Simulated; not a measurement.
# How the atoms sit in CsCaBr₃

CsCaBr₃ in the cubic space group Pm3̄m, with a = 5.528 Å. Cell and atoms were relaxed with LDA.

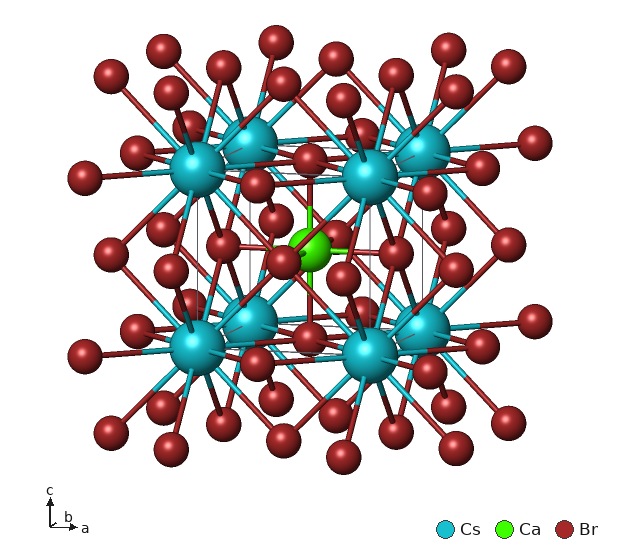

Atoms beyond the cell are drawn where they complete the neighbours of those inside.

## Read from the plot

1. How many Br atoms surround each Cs, and how are they arranged?
2. By how many Br atoms is Ca surrounded, and in which shape?

## Answers

1. Twelve Br, at the corners of a regular cuboctahedron, 3.91 Å away.
2. Six Br, at the corners of a regular octahedron, 2.76 Å away.

Whether CsCaBr₃ takes this structure at room conditions isn't tested here.

Cost of the run (cell relaxation, LDA, CsCaBr3, 5 atoms, k-mesh 5×5×5, cutoff 420 eV): 5.7 s of wall time on 2 threads of Arm Neoverse V2, shared host.
